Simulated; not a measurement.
**The complex Mg_Al-H in AlN (P6_3mc) at charge 0**

Wanted: the geometry of Mg_Al-H at charge 0 in AlN (P6_3mc), and the states that it brings. We take a cell of 96 host atoms with 1 Mg put on a site of the host and 1 H added.

Main program and level: unnamed code; plane-wave PAW DFT, r2SCAN; relaxation and single points of a defect supercell.

## Step 1: The structure

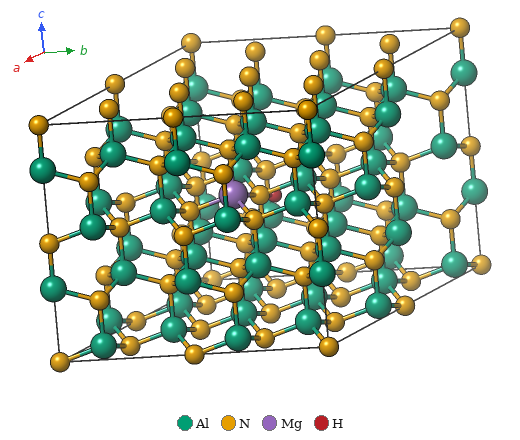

The starting structure, seen slightly off an axis (aluminium teal, nitrogen orange, magnesium purple, hydrogen red). Some periodic images of atoms are drawn too.

The cell holds 97 atoms: 47 Al, 48 N, 1 Mg and 1 H. Cell: a = 10.762 Å, b = 10.762 Å, c = 9.957 Å, α = 90.0°, β = 90.0°, γ = 120.0°. It derives from AlN (space group P6_3mc). Nearest the centre at fractional (0.500, 0.667, 0.440): N82 at 0.00 Å, H97 at 1.03 Å, Al76 at 1.89 Å, Mg77 at 1.89 Å, Al30 at 1.89 Å, Al73 at 1.90 Å, N91 at 3.07 Å, N45 at 3.07 Å.

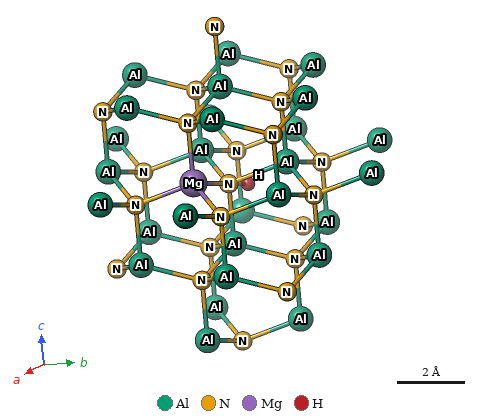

The atoms within 5 Å of the centre.

The host's dielectric constants go in as inputs: (4.50, 4.50, 4.73) for the electrons alone, (8.21, 8.21, 9.77) with the ions, from a response run on this crystal (DFPT, PBEsol) at that run's own cell.

The cell's shortest repeat is 10.0 Å.

## Step 2: Relaxing the atoms, r2SCAN

Each atom starts 0.05 Å or so off its site in a random direction: a symmetric start keeps its symmetry, and would miss off-centre moves and Jahn–Teller distortions. Forces are taken at the zone centre alone.

The input, q0.relax_smeared/input.yaml:

```yaml
crystal:
  lattice:
    - [4.66011046, 2.69051603, 0.0]
    - [-4.66011046, 2.69051603, 0.0]
    - [0.0, 0.0, 4.97845463]
  atoms:
    - { symbol: Al, position: [0.0, 0.33333333, 0.49718242] }
    - { symbol: Al, position: [0.33333333, 0.0, 0.49718242] }
    - { symbol: Al, position: [0.66666667, 0.66666667, 0.49718242] }
    - { symbol: Al, position: [0.0, 0.66666667, 0.99718242] }
    - { symbol: Al, position: [0.33333333, 0.33333333, 0.99718242] }
    - { symbol: Al, position: [0.66666667, 0.0, 0.99718242] }
    - { symbol: "N", position: [0.0, 0.66666667, 0.37881758] }
    - { symbol: "N", position: [0.33333333, 0.33333333, 0.37881758] }
    - { symbol: "N", position: [0.66666667, 0.0, 0.37881758] }
    - { symbol: "N", position: [0.0, 0.33333333, 0.87881758] }
    - { symbol: "N", position: [0.33333333, 0.0, 0.87881758] }
    - { symbol: "N", position: [0.66666667, 0.66666667, 0.87881758] }
  supercell: [2, 2, 2]
  defects:
    - { substitution: { at: 76, symbol: Mg } }
    - { interstitial: { symbol: H, position: [0.409243, 0.666666, 0.407372] } }
basis:
  ecutwfc: 500
  xc_grid: 2
hamiltonian:
  xc: r2scan
kpoints:
  mp_grid: { grid: [1, 1, 1] }
scf:
  occupations: { method: fermi_dirac, width: 0.01 }
  max_iter: 60
output:
  forces: true
  charged_corrections:
    epsilon: [4.5, 4.5, 4.73]
    static_epsilon: [8.21, 8.21, 9.77]
    defect_position: [0.5, 0.666667, 0.4395]
relax:
  f_tol: 0.01
  max_steps: 80
  random_displacement: { amplitude: 0.05, seed: 7 }
checkpoint:
  write: "../q0.relax_smeared.run"
  compress: false
  write_wavefunctions: true
  write_every: 100000
```

Launch:

```console
$ dft run input.yaml --threads 4 --pin off --max-ram 7536MiB --backend cpu --events-out ev --progress --plain --runs-dir out
```

Numbers of over 12 decimals in the logs are rounded to 6 here.

Log:

```text
[... repeated set-up lines and file paths are left out, and long positions are rounded to six places ...]
Engine: dft, x86_64-unknown-linux-gnu
Pseudopotentials: kind: paw
Pseudopotential: Al, paw, valence charge 3, recommended cutoff 500 eV (meta_gga), Al.paw
Pseudopotential: N, paw, valence charge 5, recommended cutoff 500 eV (meta_gga), N.paw
Pseudopotential: Mg, paw, valence charge 10, recommended cutoff 500 eV (meta_gga), Mg.paw
Pseudopotential: H, paw, valence charge 1, recommended cutoff 500 eV (meta_gga), H.paw
Functional definition: r2SCAN
  parameter k0 = 0.174
  parameter k1 = 0.065
  parameter a1 = 4.9479
  exchange = r2scan_x(k0 = k0, k1 = k1, a1 = a1)
  correlation = r2scan_c
Crystal: 97 atoms, lattice volume = 998.726 Å³
Basis set: ecut = 500 eV, 25387 PW (Γ), exchange–correlation on 160×160×150 points (8 copies of the dense FFT grid, shifted against one another)
Bands: 293, of which v1, the nominal top of the filled ones, is band 196 counted from 1 (195 counted from 0)
Symmetry: 1 space group operations
k-points: 1
Non-local potential: Al, projectors of the file, l = 0: 2, l = 1: 2, l = 2: 1
Non-local potential: N, projectors of the file, l = 0: 2, l = 1: 2, l = 2: 1
Non-local potential: Mg, projectors of the file, l = 0: 3, l = 1: 2, l = 2: 1
Non-local potential: H, projectors of the file, l = 0: 2, l = 1: 1
PAW form: soft (Blöchl's): semilocal exchange-correlation on the pseudo side does not see the compensation charge
PAW frozen core: Al, regenerated for the run's functional (the file was generated under x = pbe(κ = 0.804, μ = 0.219515), c = pbe(β = 0.066725))
PAW frozen core: N, regenerated for the run's functional (the file was generated under x = pbe(κ = 0.804, μ = 0.219515), c = pbe(β = 0.066725))
PAW frozen core: Mg, regenerated for the run's functional (the file was generated under x = pbe(κ = 0.804, μ = 0.219515), c = pbe(β = 0.066725))
PAW one-centre angular grid: Al, 302 points (default); XC on 160 Gauss nodes
PAW one-centre angular grid: N, 302 points (default); XC on 160 Gauss nodes
PAW one-centre angular grid: Mg, 302 points (default); XC on 224 Gauss nodes
PAW one-centre angular grid: H, 302 points (default); XC on 160 Gauss nodes
Initial density: superposition of atomic densities (neutral atoms: chi_scale 0, normalization atom), corrected by the library's trained network
Initial wavefunctions: pseudopotential atomic-orbital guess
Functional: x = r2scan, c = r2scan; τ floored in thin density (d = 2e-4 eV/Å³)
SCF iter   1: F=—  HF=-45958.817342 eV  |F-HF|=—  |Δ(HF+E_count)|=         —  Δρ=7.16e-3  dr2=5.88e-1  dr2_τ=7.77e0  ethr=1.77e-3  ⟨swp⟩=6.0  Hψ=1339  notcnv=0  defer=46
preconditioner: auto → Resta (q_TF=auto, 2.335 Å⁻¹)  ε∞=3.6  [insulator: Δε(μ)=4.529 eV  Ē_g=14.240 eV  σ=0.010 eV  W_gap=1.00  n_scr=210 (ndim 8)  ℏωp=23.0 eV  f_vac=0.000  D(μ)=0.00/eV (n_scr^D=0)  ε∞_Penn≈3.6]
SCF iter   2: F=—  HF=-45962.181004 eV  |F-HF|=—  |Δ(HF+E_count)|=    3.36e0  Δρ=5.12e-3  dr2=2.11e-1  dr2_τ=5.76e-3  ethr=1.50e-4  ⟨swp⟩=3.0  Hψ=549  notcnv=0  defer=88
SCF iter   3: F=—  HF=-45962.149402 eV  |F-HF|=—  |Δ(HF+E_count)|=   3.16e-2  Δρ=1.05e-3  dr2=8.97e-3  dr2_τ=1.39e-3  ethr=5.38e-5  ⟨swp⟩=2.0  Hψ=406  notcnv=0  defer=88
SCF iter   4: F=—  HF=-45962.149306 eV  |F-HF|=—  |Δ(HF+E_count)|=   9.54e-5  Δρ=4.23e-4  dr2=1.81e-3  dr2_τ=3.55e-4  ethr=2.29e-6  ⟨swp⟩=2.0  Hψ=406  notcnv=0  defer=88
SCF iter   5: F=—  HF=-45962.149184 eV  |F-HF|=—  |Δ(HF+E_count)|=   1.23e-4  Δρ=1.26e-4  dr2=1.74e-4  dr2_τ=7.10e-6  ethr=4.61e-7  ⟨swp⟩=2.0  Hψ=440  notcnv=0  defer=88
SCF iter   6: F=—  HF=-45962.149182 eV  |F-HF|=—  |Δ(HF+E_count)|=   1.30e-6  Δρ=3.91e-5  dr2=1.31e-5  dr2_τ=1.94e-6  ethr=4.45e-8  ⟨swp⟩=2.0  Hψ=397  notcnv=0  defer=88
SCF iter   7: F=-45962.149182 eV  HF=-45962.149182 eV  |F-HF|=6.89e-8  |Δ(HF+E_count)|=   5.19e-7  Δρ=7.15e-6  dr2=4.27e-7  dr2_τ=5.00e-8  ethr=6.38e-10  ⟨swp⟩=5.0  Hψ=885  notcnv=0
SCF 1 converged in 7 iterations: F = -45962.149182 eV  dr2 = 4.27e-7
  greatest PAW one-centre occupation: 1.000 electrons in one spin orbital (limit 2), on the Mg atom at site 76 (counted from 0), in its partial waves of l = 0
relax step   1: F+E_penalty+E_count = -45962.14918179 eV  Δ(F+E_penalty+E_count) = +0.000e0 eV  max|allowed force component| = 4.246e0 eV/Å  Δτ_max = 0.0000 Å  (7 SCF iters, dr2 threshold 2.50e-6 eV, accepted)
[... the SCF cycles and remarks between the steps are left out from here to the last step ...]
relax step   2: F+E_penalty+E_count = -45965.40707900 eV  Δ(F+E_penalty+E_count) = -3.258e0 eV  max|allowed force component| = 1.584e0 eV/Å  Δτ_max = 0.1696 Å  (6 SCF iters, dr2 threshold 1.00e-4 eV, accepted)
relax step   3: F+E_penalty+E_count = -45966.30598797 eV  Δ(F+E_penalty+E_count) = -8.989e-1 eV  max|allowed force component| = 1.735e0 eV/Å  Δτ_max = 0.2000 Å  (6 SCF iters, dr2 threshold 1.00e-4 eV, accepted)
relax step   4: F+E_penalty+E_count = -45966.30746355 eV  Δ(F+E_penalty+E_count) = -1.476e-3 eV  max|allowed force component| = 9.549e-1 eV/Å  Δτ_max = 0.1376 Å  (5 SCF iters, dr2 threshold 1.00e-4 eV, accepted)
relax step   5: F+E_penalty+E_count = -45966.38500073 eV  Δ(F+E_penalty+E_count) = -7.754e-2 eV  max|allowed force component| = 8.814e-2 eV/Å  Δτ_max = 0.0641 Å  (4 SCF iters, dr2 threshold 1.00e-4 eV, accepted)
relax step   6: F+E_penalty+E_count = -45966.38608863 eV  Δ(F+E_penalty+E_count) = -1.088e-3 eV  max|allowed force component| = 2.065e-2 eV/Å  Δτ_max = 0.0078 Å  (5 SCF iters, dr2 threshold 4.86e-7 eV, accepted)
SCF iter   1: F=—  HF=-45966.385891 eV  |F-HF|=—  |Δ(HF+E_count)|=         —  Δρ=1.03e-4  dr2=5.93e-5  dr2_τ=9.69e-5  ethr=2.33e-7  ⟨swp⟩=5.0  Hψ=681  notcnv=0  defer=87
SCF iter   2: F=—  HF=-45966.386148 eV  |F-HF|=—  |Δ(HF+E_count)|=   2.58e-4  Δρ=5.58e-5  dr2=1.59e-5  dr2_τ=9.40e-7  ethr=1.51e-8  ⟨swp⟩=3.0  Hψ=533  notcnv=0  defer=87
SCF iter   3: F=—  HF=-45966.386151 eV  |F-HF|=—  |Δ(HF+E_count)|=   2.54e-6  Δρ=9.50e-6  dr2=7.18e-7  dr2_τ=1.79e-7  ethr=4.06e-9  ⟨swp⟩=2.0  Hψ=401  notcnv=0  defer=87
SCF iter   4: F=-45966.386151 eV  HF=-45966.386151 eV  |F-HF|=1.70e-8  |Δ(HF+E_count)|=   1.28e-8  Δρ=3.16e-6  dr2=5.16e-8  dr2_τ=6.02e-9  ethr=2.55e-11  ⟨swp⟩=5.0  Hψ=885  notcnv=0
SCF 7 converged in 4 iterations: F = -45966.386151 eV  dr2 = 5.16e-8
relax step   7: F+E_penalty+E_count = -45966.38615080 eV  Δ(F+E_penalty+E_count) = -6.218e-5 eV  max|allowed force component| = 5.586e-3 eV/Å  Δτ_max = 0.0040 Å  (4 SCF iters, accepted)
NSCF: frozen V_eff on 1 k-points
the band table was solved once a step of the walk had ended and its energy, with any forces and stress, was formed, with the checks that follow a solve (1377 applications of the Hamiltonian). They found nothing against the state; [...]
iter 1 solved again at ethr=1.31e-11 eV; its pass at ethr=3.10e-3 eV (dr2=5.15e-8 eV) is discarded
SCF iter   1: F=—  HF=-45966.386151 eV  |F-HF|=—  |Δ(HF+E_count)|=         —  Δρ=3.16e-6  dr2=5.16e-8  dr2_τ=6.01e-9  ethr=1.31e-11  ⟨swp⟩=1.0  Hψ=813  notcnv=0
SCF iter   2: F=-45966.386151 eV  HF=-45966.386151 eV  |F-HF|=8.61e-9  |Δ(HF+E_count)|=   1.80e-8  Δρ=1.71e-6  dr2=1.50e-8  dr2_τ=8.73e-10  ethr=1.31e-11  ⟨swp⟩=4.0  Hψ=690  notcnv=0
SCF 8 converged in 2 iterations: F = -45966.386151 eV  dr2 = 1.50e-8
NSCF: frozen V_eff on 1 k-points
the band table was solved once a step of the walk had ended and its energy, with any forces and stress, was formed, with the checks that follow a solve (992 applications of the Hamiltonian). They found nothing against the state; [...]
SCF converged after 2 iterations
Free energy (F): -45966.386151 eV
Harris-Foulkes:  -45966.386151 eV  (|F-HF|=8.61e-9)
Internal energy: -45966.386151 eV  (E = F + TS)
E sigma→0 (E₀):  -45966.386151 eV
Fermi energy:    9.432135 eV
--- Per-component energies (eV) ---
  E_band       = 224.251471
  E_kinetic    = 7790.831780
  E_local      = -12614.512322  (includes V_loc(G=0)·N_el)
  E_nonlocal   = 2694.008348
  E_hartree    = 4481.681717
  E_xc         = -4750.459898
  E_vxc        = -5749.351582  (∫ρ·V_xc dr)
  E_paw        = -28742.637875  (= ΣΔE_a)
  E_vpaw       = -1169.576786  (= ΣTr[D̂ρ^β])
  E_aug_tail   = 0.000442  (compensation charges beyond the density's cutoff)
  E_vtau       = 309.488832  (kinetic-family band-sum trace: ∫τ·v_τ [+ j·A + Jᵃ·Aᵃ] dr)
  E_ewald      = -14821.027956
  E_core_change = -4.270386  (= ΣΔE_core)
  E_smearing   = -0.000000  (= −TS)
  E_closure    = 0.000000  (closes the sum)
  Σ components = -45966.386151   (vs F -45966.386151, Δ=0.00e0)
--- Forces (eV/Å), atoms counted from 1 ---
  atom   1  Al    -0.00002030     0.00022690    -0.00013584
  atom   2  Al    -0.00002418    -0.00009222    -0.00002423
  [... 27 atoms left out ...]
  atom  30  Al     0.00077542    -0.00201595     0.00262143
  [... 14 atoms left out ...]
  atom  45  N     -0.00037928    -0.00055173    -0.00071749
  [... 27 atoms left out ...]
  atom  73  Al     0.00049234     0.00033003    -0.00252536
  [... 2 atoms left out ...]
  atom  76  Al    -0.00125787     0.00161395     0.00262897
  atom  77  Mg     0.00095491     0.00054178    -0.00006152
  [... 1 atom left out ...]
  atom  79  N      0.00019890    -0.00077022     0.00065417
  [... 2 atoms left out ...]
  atom  82  N      0.00429028     0.00239720    -0.00052576
  [... 8 atoms left out ...]
  atom  91  N     -0.00065880    -0.00015043    -0.00065260
  atom  92  N      0.00041202     0.00022821     0.00006404
  [... 4 atoms left out ...]
  atom  97  H     -0.00557219    -0.00316840    -0.00157631
  max |Σ_I F_I| component: 8.70e-3 eV/Å
--- Band table (eV) ---
  k-point 0: bands = ["-68.3616", "-33.5257", "-33.4608", "-33.4473", [... 285 left out ...] "18.3664", "18.5459", "18.5788", "18.6109"]
--- Relaxed structure (7 steps of the walk, 7 accepted, 0 SCFs on fresh bases) ---
  F+E_penalty+E_count = -45966.38615080 eV   max|allowed force component| = 5.586e-3 eV/Å
  atoms:
    - { symbol: Al, position: [0.000516, 0.166319, 0.248941] }
    - { symbol: Al, position: [0.167049, -0.000704, 0.248745] }
    [... 27 atoms left out ...]
    - { symbol: Al, position: [0.325278, 0.487793, 0.504845] }
    [... 14 atoms left out ...]
    - { symbol: N, position: [0.333319, 0.498951, 0.692111] }
    [... 27 atoms left out ...]
    - { symbol: Al, position: [0.502563, 0.666258, 0.234065] }
    [... 2 atoms left out ...]
    - { symbol: Al, position: [0.503748, 0.844730, 0.504845] }
    - { symbol: Mg, position: [0.665753, 0.666262, 0.495498] }
    [... 1 atom left out ...]
    - { symbol: N, position: [0.500816, 0.834357, 0.188542] }
    [... 2 atoms left out ...]
    - { symbol: N, position: [0.477523, 0.666261, 0.429978] }
    [... 8 atoms left out ...]
    - { symbol: N, position: [0.500629, 0.833571, 0.692111] }
    - { symbol: N, position: [0.664659, 0.666262, 0.700211] }
    [... 4 atoms left out ...]
    - { symbol: H, position: [0.386492, 0.666261, 0.398711] }
```

It took 54 s on 4 threads of Intel Xeon Platinum 8488C (Sapphire Rapids), shared host; peak memory 1.7 GiB.

Relaxation path:

```csv
step,energy less that of the first step (eV),largest force component (eV/Å)
1,0.0000,4.2465
2,-3.2579,1.5843
3,-4.1568,1.7351
4,-4.1583,0.9549
5,-4.2358,0.0881
6,-4.2369,0.0206
7,-4.2370,0.0056
```

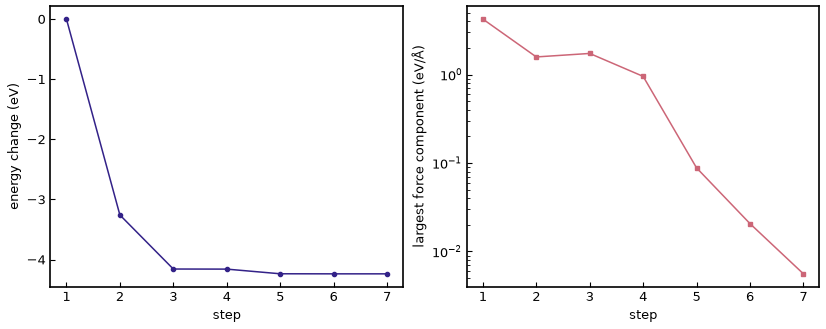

Energy and largest force along the relaxation.

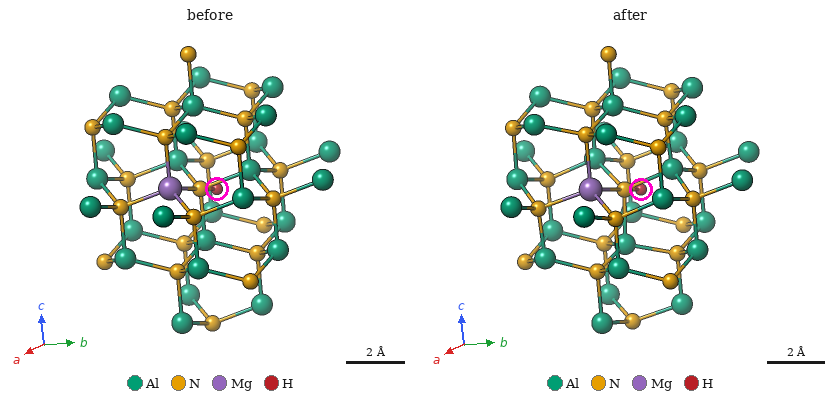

Before and after: the atoms that start within 5 Å of the centre. H97, which moves most, is ringed if it is among them.

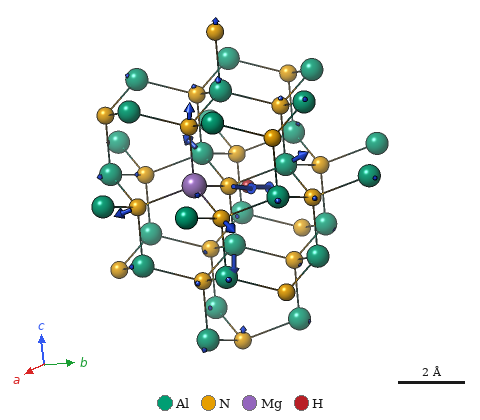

Displacements in the relaxation from the typed sites near the centre, exaggerated, the mean shift taken out; the longest in the cell stands for 0.26 Å.

The atoms that moved most (Å, from the sites as typed, ahead of the random displacement, the mean shift of all atoms taken out):

```csv
atom,dx,dy,dz,length
H97,-0.212,-0.123,-0.086,0.260
N82,-0.210,-0.121,-0.094,0.260
Al73,0.024,0.014,-0.144,0.147
Al76,-0.075,0.083,0.062,0.129
Al30,0.035,-0.107,0.062,0.129
N84,-0.013,0.113,-0.042,0.121
N83,0.092,-0.068,-0.042,0.121
N92,-0.019,-0.011,0.108,0.110
```

The largest force component ends at 0.0056 eV/Å, within the tolerance of 0.01 eV/Å. The energy fell by 4.24 eV, counted from the randomly displaced start.

Neighbours of the ideal centre at the end:

```csv
atom,distance (Å)
N82,0.258
H97,1.285
Mg77,1.871
Al76,2.005
Al30,2.011
Al73,2.046
N79,3.080
N33,3.084
N80,3.087
N91,3.089
N45,3.093
N36,3.098
N35,3.102
Al85,3.121
N59,3.122
N12,3.129
```

Neighbours of the added atoms: H97: N82 1.03, Al30 1.99, Al76 1.99 Å.

(Part 1 of 2 ends here.)

[Logs are printed without paths, hosts, clocks, repeated set-up lines and the standing remarks that a program may print on its own settings, such as how far it seeks lower states.]

[Hosts, paths, dates, database ids (printed as entryN), source tags and the programs' standing remarks are cut or masked in the printed files.]

[A defect's name tells the site on which it was built; relaxed atoms can leave that site.]

[For some hosts the program warned that the k-mesh of the response run may be too coarse for force constants and the static dielectric constant; such warnings are not shown here.]
